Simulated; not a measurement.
# Ga₂O₃: zone-centre modes as displacements

Ga₂O₃ in the monoclinic space group C2/m; a = 12.255 Å, b = 3.039 Å, c = 5.808 Å and β = 103.8°. The arrows show how the atoms move in three of the vibrations at the zone centre; half a period later all arrows turn round. Modes computed with r²SCAN by linear response (a plane-wave cutoff of 500 eV and 8 × 8 × 4 k-points), at the computed lattice constants.

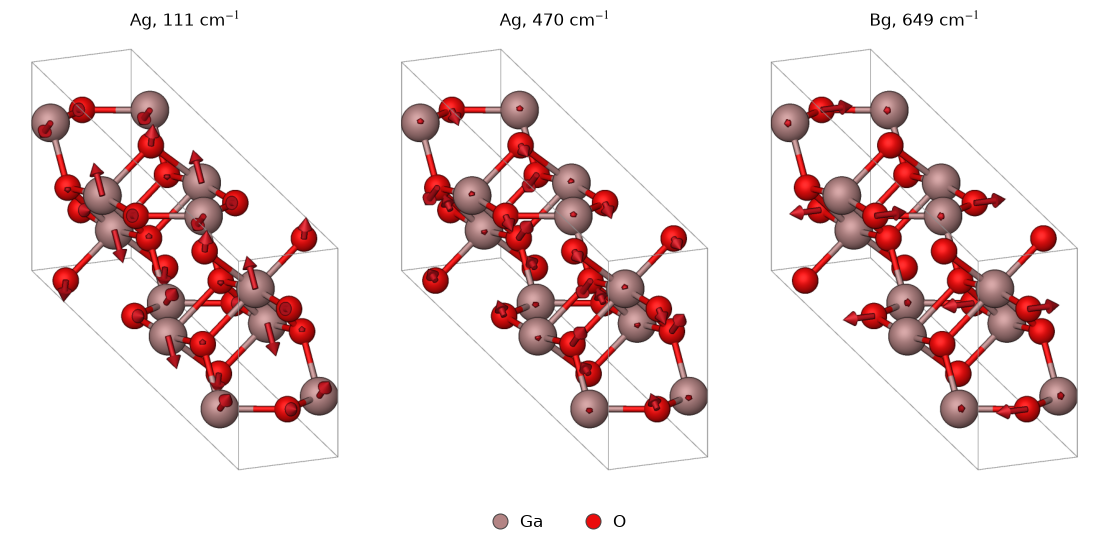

The Ag mode at 111 cm⁻¹: Ga has 90 % of the kinetic energy. The Ag mode at 470 cm⁻¹: O has 89 % of the kinetic energy. The Bg mode at 649 cm⁻¹: O has 86 % of the kinetic energy.

Run time: 2 min on 1 × NVIDIA GB200 (shared by up to 2 runs) with 16 threads of Arm Neoverse V2, shared host (DFPT phonons, r2SCAN, Ga2O3, 10 atoms, k-mesh 8×8×4, cutoff 500 eV).
